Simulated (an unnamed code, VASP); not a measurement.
## Cross-check of TePt between VASP and the unnamed code

Wanted: the spread between two codes on one cell, functional and k mesh.

Method: plane waves, with VASP 6.6.1 beside it; relaxation of cell and atoms at PBEsol, in the unnamed code.

The database entry behind the starting cell differs from later determinations by our own check (c about 0.8 % long), so it need not match the best structure at ambient conditions.

## Step 1: The structure

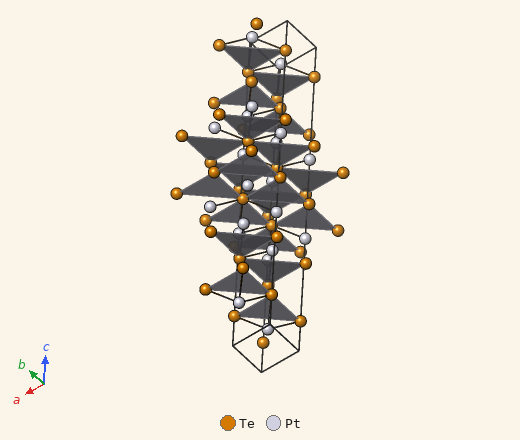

Start, viewed from a free direction; tellurium orange, platinum light grey. 1×2×1 cells are drawn. This picture shows the conventional cell, with its axes. Bonds to atoms that aren't drawn are left out. Some periodic images of atoms are drawn too.

As a file:

```cif
data_structure
_symmetry_space_group_name_H-M 'P 1'
_symmetry_Int_Tables_number 1
_cell_length_a 7.0421
_cell_length_b 7.0421
_cell_length_c 7.0421
_cell_angle_alpha 32.685
_cell_angle_beta 32.685
_cell_angle_gamma 32.685
_cell_volume 90.58
loop_
_atom_site_label
_atom_site_type_symbol
_atom_site_fract_x
_atom_site_fract_y
_atom_site_fract_z
_atom_site_occupancy
Te1 Te 0.09800 0.09800 0.09800 1
Te2 Te 0.90200 0.90200 0.90200 1
Pt3 Pt 0.37000 0.37000 0.37000 1
Pt4 Pt 0.63000 0.63000 0.63000 1
```

## Step 2: unnamed code: relaxation of cell and atoms, PBEsol

The unnamed code runs on its default PAW (the set named soft_2) files.

The relaxed volume is the usual yardstick between codes: its relative difference is about their pressure difference at one cell divided by the bulk modulus.

Contents of input.yaml:

```yaml
crystal:
  lattice:
    - [1.9815, 1.1440195584, 6.66]
    - [-1.9815, 1.1440195584, 6.66]
    - [0.0, -2.2880391168, 6.66]
  atoms:
    - { symbol: Te, position: [0.098, 0.098, 0.098] }
    - { symbol: Te, position: [0.902, 0.902, 0.902] }
    - { symbol: Pt, position: [0.37, 0.37, 0.37] }
    - { symbol: Pt, position: [0.63, 0.63, 0.63] }
hamiltonian:
  xc: pbesol
  pseudopotentials: { kind: paw }
kpoints:
  mp_grid: { grid: [8, 8, 8] }
scf:
  occupations: { method: fermi_dirac, width: 0.05 }
relax:
  f_tol: 0.01
  max_steps: 60
  cell: { stress_tol: 0.05 }
output:
  forces: true
  stress: true
```

On the command line:

```sh
$ dft run input.yaml --threads 4 --pin off --max-ram 9216MiB --backend cpu --events-out ev --progress --plain --runs-dir out
```

Numbers of over 12 decimals in the logs are rounded to 6 here.

What it wrote:

```text
basis.fft_grid_basis auto: the FFT boxes are laid along the combinations [[1, 0, -1], [0, 1, -1], [0, 0, 1]] of the cell's own vectors, 3.963, 3.963 and 7.042 Å long. The dense box has 27×27×48 points. Along the cell's own vectors, as sized, it would have 48×48×48, 3.16 times as many. Of the 12 symmetry operations that the crystal satisfies within crystal.symmetry.tolerance (time reversal apart; of a slab, those that [...]
Engine: dft, aarch64-unknown-linux-gnu
Pseudopotentials: kind: paw
Pseudopotential: Te, paw, valence charge 16, recommended cutoff 420 eV (normal), Te.paw
Pseudopotential: Pt, paw, valence charge 18, recommended cutoff 420 eV (normal), Pt.paw
Functional definition: PBEsol
  exchange = pbesol_x
  correlation = pbesol_c
Crystal: 4 atoms, lattice volume = 90.584 Å³
Basis set: ecut = 420 eV, 1775 PW (Γ), FFT grids on a1−a3, a2−a3, a3, exchange–correlation on 54×54×96 points (8 copies of the dense FFT grid, shifted against one another)
Bands: 41, of which v1, the nominal top of the filled ones, is band 34 counted from 1 (33 counted from 0)
Symmetry: 12 space group operations
Space group: R-3m (ITA 166), of the structure as read, at distance tolerance 4.5e-5 Å
k-points: 65 of 512
Non-local potential: Te, projectors of the file, l = 0: 2, l = 1: 2, l = 2: 2, l = 3: 2
Non-local potential: Pt, projectors of the file, l = 0: 3, l = 1: 2, l = 2: 2, l = 3: 1
PAW form: soft (Blöchl's): semilocal exchange-correlation on the pseudo side does not see the compensation charge
PAW frozen core: Te, regenerated for the run's functional, and the local potential with it (the file was generated under x = pbe(κ = 0.804, μ = 0.219515), c = pbe(β = 0.066725))
PAW frozen core: Pt, regenerated for the run's functional, and the local potential with it (the file was generated under x = pbe(κ = 0.804, μ = 0.219515), c = pbe(β = 0.066725))
PAW one-centre angular grid: Te, 590 points (default); XC on 64 Gauss nodes
PAW one-centre angular grid: Pt, 590 points (default); XC on 64 Gauss nodes
Initial density: superposition of atomic densities (neutral atoms: chi_scale 0, normalization atom), corrected by the library's trained network
Initial wavefunctions: pseudopotential atomic-orbital guess
Functional: x = pbesol(κ = 0.804, μ = 0.123457), c = pbesol(β = 0.046)
SCF iter   1: F=—  HF=-38572.025097 eV  |F-HF|=—  |Δ(HF+E_count)|=         —  Δρ=5.00e-3  dr2=2.09e-2  ethr=1.77e-3  ⟨swp⟩=6.4  Hψ=10619  notcnv=0  defer=5
preconditioner: auto → LDOS  [metal: Δε(μ)=0.032 eV  Ē_g=8.761 eV  σ=0.050 eV  W_gap=0.16  n_scr=28 (ndim 8)  ℏωp=22.1 eV  f_vac=0.020  D(μ)=2.12/eV (n_scr^D=16)  β→1.0]
SCF iter   2: F=—  HF=-38572.024648 eV  |F-HF|=—  |Δ(HF+E_count)|=   4.48e-4  Δρ=3.36e-3  dr2=1.27e-2  ethr=3.08e-5  ⟨swp⟩=2.4  Hψ=5260  notcnv=0  defer=109
SCF iter   3: F=—  HF=-38572.020626 eV  |F-HF|=—  |Δ(HF+E_count)|=   4.02e-3  Δρ=7.91e-4  dr2=7.82e-4  ethr=1.87e-5  ⟨swp⟩=2.0  Hψ=4581  notcnv=0  defer=109
SCF iter   4: F=—  HF=-38572.020441 eV  |F-HF|=—  |Δ(HF+E_count)|=   1.85e-4  Δρ=1.64e-4  dr2=3.30e-5  ethr=1.15e-6  ⟨swp⟩=2.0  Hψ=4234  notcnv=0  defer=109
SCF iter   5: F=—  HF=-38572.020432 eV  |F-HF|=—  |Δ(HF+E_count)|=   8.96e-6  Δρ=5.14e-5  dr2=2.87e-6  ethr=4.86e-8  ⟨swp⟩=2.0  Hψ=4236  notcnv=0  defer=109
SCF iter   6: F=—  HF=-38572.020431 eV  |F-HF|=—  |Δ(HF+E_count)|=   5.70e-7  Δρ=1.54e-5  dr2=1.39e-7  ethr=4.22e-9  ⟨swp⟩=2.1  Hψ=4056  notcnv=0  defer=109
SCF iter   7: F=-38572.020431 eV  HF=-38572.020431 eV  |F-HF|=2.18e-9  |Δ(HF+E_count)|=   4.87e-9  Δρ=3.48e-6  dr2=8.24e-9  ethr=1.47e-10  ⟨swp⟩=4.3  Hψ=8394  notcnv=0
SCF 1 converged in 7 iterations: F = -38572.020431 eV  dr2 = 8.24e-9
  greatest PAW one-centre occupation: 1.000 electrons in one spin orbital (limit 2), on the Pt atom at site 3 (counted from 0), in its partial waves of l = 0
relax step   1: F+E_penalty+E_count = -38572.02043147 eV  Δ(F+E_penalty+E_count) = +0.000e0 eV  max|allowed force component| = 9.407e-2 eV/Å  Δτ_max = 0.0000 Å  P = -0.316 GPa  Ω = 90.584 Å³  (7 SCF iters, dr2 threshold 1.00e-7 eV, accepted)
[...]
relax step   2: F+E_penalty+E_count = -38572.01321173 eV  Δ(F+E_penalty+E_count) = +7.220e-3 eV  max|allowed force component| = 1.942e-1 eV/Å  Δτ_max = 0.0612 Å  P = +0.559 GPa  Ω = 88.080 Å³  energy of the carried Pulay correction = +7.013e-4 eV  (6 SCF iters, dr2 threshold 4.00e-7 eV, rejected (line search))
[...]
relax step   3: F+E_penalty+E_count = -38572.02044801 eV  Δ(F+E_penalty+E_count) = -1.654e-5 eV  max|allowed force component| = 1.324e-1 eV/Å  Δτ_max = 0.0136 Å  P = +0.732 GPa  Ω = 89.627 Å³  energy of the carried Pulay correction = +2.659e-4 eV  (8 SCF iters, rejected (line search))
[...]
relax step   4: F+E_penalty+E_count = -38572.02231193 eV  Δ(F+E_penalty+E_count) = -1.880e-3 eV  max|allowed force component| = 1.240e-2 eV/Å  Δτ_max = 0.0084 Å  P = -0.323 GPa  Ω = 90.276 Å³  energy of the carried Pulay correction = +8.536e-5 eV  (8 SCF iters, accepted)
[...]
relax step   5: F+E_penalty+E_count = -38572.02313360 eV  Δ(F+E_penalty+E_count) = -8.217e-4 eV  max|allowed force component| = 1.609e-2 eV/Å  Δτ_max = 0.0071 Å  P = +0.003 GPa  Ω = 89.789 Å³  energy of the carried Pulay correction = +2.208e-4 eV  (4 SCF iters, dr2 threshold 4.00e-7 eV, accepted)
[...]
relax step   6: F+E_penalty+E_count = -38572.02325259 eV  Δ(F+E_penalty+E_count) = -1.190e-4 eV  max|allowed force component| = 1.859e-4 eV/Å  Δτ_max = 0.0012 Å  P = -0.003 GPa  Ω = 89.735 Å³  energy of the carried Pulay correction = +2.357e-4 eV  (5 SCF iters, dr2 threshold 2.50e-8 eV, accepted)
[...]
relax step   7: F+E_penalty+E_count = -38572.02302234 eV  Δ(F+E_penalty+E_count) = +2.302e-4 eV  max|allowed force component| = 1.653e-4 eV/Å  Δτ_max = 0.0000 Å  P = -0.002 GPa  Ω = 89.735 Å³  stress off target by 7.91e-3 GPa  SCF on the basis re-selected at this cell (its energy is not comparable with the rows above)  (5 SCF iters)
basis re-selected at this cell: Δ(F+E_penalty+E_count) = +2.302e-4 eV, ΔP = +0.001 GPa vs the last step (what re-selecting the basis moved, of the pressure what is left beyond the Pulay correction that the steps carried, after the strain that the cell walked since its last selection, with what the two solves' SCF thresholds leave and, on support functions, any second-order correction that the steps lacked; it is no m [...]
SCF converged after 5 iterations
Free energy (F): -38572.023022 eV
Harris-Foulkes:  -38572.023022 eV  (|F-HF|=1.46e-11)
Internal energy: -38572.006222 eV  (E = F + TS)
E sigma→0 (E₀):  -38572.014622 eV
Entropy (-TS):   -0.016800 eV (-4.200 meV/atom)
Fermi energy:    14.615336 eV
--- Per-component energies (eV) ---
  E_band       = -921.945172
  E_kinetic    = 1642.156553
  E_local      = -6893.501325  (includes V_loc(G=0)·N_el)
  E_nonlocal   = -210.119060
  E_hartree    = 3350.348487
  E_xc         = -769.303401
  E_vxc        = -815.706099  (∫ρ·V_xc dr)
  E_paw        = -27803.731524  (= ΣΔE_a)
  E_vpaw       = -1345.472275  (= ΣTr[D̂ρ^β])
  E_aug_tail   = -0.000025  (compensation charges beyond the density's cutoff)
  E_ewald      = -7889.179520
  E_core_change = 1.323593  (= ΣΔE_core)
  E_smearing   = -0.016800  (= −TS)
  E_closure    = 0.000000  (closes the sum)
  Σ components = -38572.023022   (vs F -38572.023022, Δ=0.00e0)
--- Forces (eV/Å), atoms counted from 1 ---
  atom   1  Te     0.00000000     0.00000000    -0.00003478
  atom   2  Te    -0.00000000    -0.00000000     0.00003478
  atom   3  Pt     0.00000000    -0.00000000    -0.00016526
  atom   4  Pt     0.00000000     0.00000000     0.00016526
  max |Σ_I F_I| component: 1.45e-19 eV/Å
--- Stress (GPa, compression-positive) ---
        0.001042      -0.000000       0.000000
       -0.000000       0.001042       0.000000
        0.000000       0.000000      -0.007913
  P = ⅓ Tr σ = -0.0019 GPa (-0.019 kbar)
--- Relaxed structure (6 steps of the walk, 4 accepted, 1 SCFs on fresh bases) ---
  F+E_penalty+E_count = -38572.02302234 eV   max|allowed force component| = 1.653e-4 eV/Å   (the final SCF, on the basis selected at the relaxed cell)
  cell:  # Å, volume = 89.7348 Å³
    - [1.982051, 1.144338, 6.593875]
    - [-1.982051, 1.144338, 6.593875]
    - [0, -2.288675, 6.593875]
  atoms:
    - { symbol: Te, position: [0.098794, 0.098794, 0.098794] }
    - { symbol: Te, position: [0.901206, 0.901206, 0.901206] }
    - { symbol: Pt, position: [0.369931, 0.369931, 0.369931] }
    - { symbol: Pt, position: [0.630069, 0.630069, 0.630069] }
```

Elapsed: 18 s, on 4 threads of Arm Neoverse V2, shared host; peak memory 0.53 GiB; 68 s of CPU time.

## Step 3: VASP: relaxation of cell and atoms, PBEsol

The same cell, functional, mesh and smearing now go to VASP, with its own data sets and cutoff.

Lines of VASP's logs that name or quote its potential files are left out.

Contents of INCAR:

```
SYSTEM = TePt
PREC = Accurate
ENCUT = 520
EDIFF = 1E-06
NELM = 100
ISMEAR = -1
SIGMA = 0.05
LREAL = .FALSE.
ALGO = Normal
GGA = PS
NBANDS = 22
LORBIT = 11
LWAVE = .FALSE.
LCHARG = .FALSE.
KPAR = 2
IBRION = 2
NSW = 60
ISIF = 3
EDIFFG = -0.01
```

Contents of POSCAR:

```
TePt
1.0
    1.9815000000      1.1440195584      6.6600000000
   -1.9815000000      1.1440195584      6.6600000000
    0.0000000000     -2.2880391168      6.6600000000
Te Pt
2 2
Direct
    0.0980000000      0.0980000000      0.0980000000
    0.9020000000      0.9020000000      0.9020000000
    0.3700000000      0.3700000000      0.3700000000
    0.6300000000      0.6300000000      0.6300000000
```

Contents of KPOINTS:

```
Automatic mesh
0
Gamma
8 8 8
0 0 0
```

PAW data sets: Te and Pt (PBE family, release 64).

On the command line:

```sh
$ mpirun -np 2 vasp_std
```

What it wrote:

```text
[banner, memory and clock lines left out]
running    2 mpi-ranks, on    1 nodes
 distrk:  each k-point on    1 cores,    2 groups
 distr:  one band on    1 cores,    1 groups

 POSCAR found type information on POSCAR TePt
 POSCAR found :  2 types and       4 ions
|                                                                             |
|               ----> ADVICE to this user running VASP <----                  |
|                                                                             |
|     You enforced a specific xc type in the INCAR file but a different       |
|     [... a line on the potential file left out ...]
|     I HOPE YOU KNOW WHAT YOU ARE DOING!                                     |
|                                                                             |

 LDA part: xc-table for (Slater+PW92), standard interpolation
 POSCAR, INCAR and KPOINTS ok, starting setup
 FFT: planning ... GRIDC
 FFT: planning ... GRID_SOFT
 FFT: planning ... GRID
 WAVECAR not read
 entering main loop
       N       E                     dE             d eps       ncg     rms          rms(c)
DAV:   1     0.166444606688E+03    0.16644E+03   -0.14098E+04  2860   0.129E+03
DAV:   2    -0.156311403049E+02   -0.18208E+03   -0.16922E+03  3472   0.240E+02
DAV:   3    -0.230197508269E+02   -0.73886E+01   -0.72458E+01  3462   0.480E+01
DAV:   4    -0.231247360909E+02   -0.10499E+00   -0.10489E+00  3546   0.629E+00
DAV:   5    -0.231263932804E+02   -0.16572E-02   -0.16569E-02  3510   0.748E-01    0.164E+01
DAV:   6    -0.225188143300E+02    0.60758E+00   -0.19910E+00  3148   0.116E+01    0.929E+00
DAV:   7    -0.223976590859E+02    0.12116E+00   -0.39889E-01  2956   0.562E+00    0.315E+00
DAV:   8    -0.223542625809E+02    0.43397E-01   -0.12792E-01  3148   0.302E+00    0.111E+00
DAV:   9    -0.223535974666E+02    0.66511E-03   -0.13046E-02  3360   0.717E-01    0.434E-01
DAV:  10    -0.223530573519E+02    0.54011E-03   -0.31949E-03  3244   0.389E-01    0.104E-01
DAV:  11    -0.223530241498E+02    0.33202E-04   -0.17064E-04  3330   0.813E-02    0.520E-02
DAV:  12    -0.223530234403E+02    0.70949E-06   -0.16767E-05  3402   0.289E-02    0.409E-02
DAV:  13    -0.223530220508E+02    0.13895E-05   -0.35798E-06  2942   0.149E-02    0.131E-02
DAV:  14    -0.223530216208E+02    0.42991E-06   -0.11208E-06  1784   0.698E-03
   1 F= -.22353022E+02 E0= -.22344445E+02  d E =-.223530E+02
[... from here on, the cycles between the ionic steps are left out ...]
   2 F= -.22353843E+02 E0= -.22345364E+02  d E =-.821386E-03
   3 F= -.22354272E+02 E0= -.22345758E+02  d E =-.125020E-02
   4 F= -.22355365E+02 E0= -.22346868E+02  d E =-.109289E-02
   5 F= -.22355375E+02 E0= -.22346884E+02  d E =-.110345E-02
   6 F= -.22355726E+02 E0= -.22347268E+02  d E =-.350722E-03
   7 F= -.22355980E+02 E0= -.22347567E+02  d E =-.605222E-03
   8 F= -.22355710E+02 E0= -.22347390E+02  d E =-.334644E-03
   9 F= -.22356020E+02 E0= -.22347633E+02  d E =-.644829E-03
  10 F= -.22355868E+02 E0= -.22347528E+02  d E =0.151965E-03
  11 F= -.22356102E+02 E0= -.22347733E+02  d E =-.822447E-04
  12 F= -.22356100E+02 E0= -.22347727E+02  d E =-.803860E-04
  13 F= -.22356147E+02 E0= -.22347762E+02  d E =-.467754E-04
 trial-energy change:   -0.000047  1 .order   -0.000047   -0.000059   -0.000035
 step:   2.8181(harm=  2.8181)  dis= 0.00318  next Energy=   -22.356174 (dE=-0.736E-04)
 bond charge predicted
       N       E                     dE             d eps       ncg     rms          rms(c)
DAV:   1    -0.223562357179E+02   -0.87797E-04   -0.50351E-03  2902   0.452E-01    0.464E-02
DAV:   2    -0.223561798242E+02    0.55894E-04   -0.23094E-04  3322   0.105E-01    0.206E-02
DAV:   3    -0.223561693144E+02    0.10510E-04   -0.18830E-05  3270   0.297E-02    0.116E-02
DAV:   4    -0.223561678383E+02    0.14761E-05   -0.77389E-06  3130   0.181E-02    0.101E-02
DAV:   5    -0.223561678080E+02    0.30334E-07   -0.32380E-07  1574   0.359E-03
  14 F= -.22356168E+02 E0= -.22347765E+02  d E =-.673202E-04
 curvature:  -1.72 expect dE=-0.183E-04 dE for cont linesearch -0.798E-06
 trial: gam= 0.00000 g(F)=  0.103E-04 g(S)=  0.337E-06 ort =-0.544E-05 (trialstep = 0.146E+01)
 search vector abs. value=  0.107E-04
 reached required accuracy - stopping structural energy minimisation
```

[end of part 1 of 2]

[Lines on the potential files, build, host, timing and source positions are cut from VASP's logs without a mark.]

[Logs are printed without paths, hosts, clocks, repeated set-up lines and the standing remarks that a program may print on its own settings, such as how far it seeks lower states.]

[Hosts, paths, dates, database ids (printed as entryN), source tags and the programs' standing remarks are cut or masked in the printed files.]
